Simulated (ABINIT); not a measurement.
System: CSO, space group Cm (No. 8).

The given structure:
```xyz
3
Lattice="2.6007 -3.6279 0.0000 2.6007 3.6279 0.0000 -0.9310 0.0000 4.1416" Properties=species:S:1:pos:R:3 pbc="T T T"
S     0.6916    0.0000    4.1354
O     3.6703    0.0000    1.8075
C     2.7876    0.0000    1.0286
```

Calculation (ABINIT 10.8.3): Born effective charges by linear response at the zone centre, in units of the proton charge, Cartesian axes of the given cell; plane-wave DFT, no spin polarisation. Level: PBE.

```
         setting                                 value
          k mesh                                 4×4×4
     occupations                                 fixed
      potentials  PseudoDojo NC SR PBE v0.4.1 standard
     wave cutoff                              952.4 eV
program settings                 cutoff over hint 0.83
```

What does the calculation give for the mean Born effective charge of each atom? The cases: S; O; C.

The largest in size is that of C, 1.17 e, and the charges add up to 0.00 e. C is the most anisotropic: its diagonal components run from 0.12 to 1.88 e.

```csv
atom,mean Born effective charge (e),Born charge xx (e),Born charge zz (e)
S,-0.28,-0.496,-0.393
O,-0.89,-1.383,-1.125
C,1.17,1.880,1.518
```

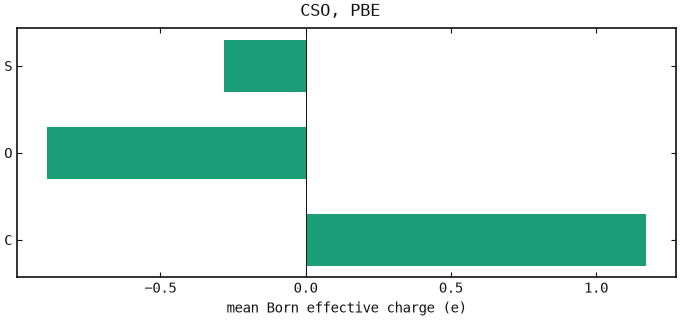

Keep in mind: cutoff too low for stress; the cutoff is too low for a sound stress, which is left out.

Time and hardware: the ABINIT run behind this (3 atoms in its input) took 6 min on one thread of Arm Neoverse V1. The host was shared with other jobs, which can slow a run.
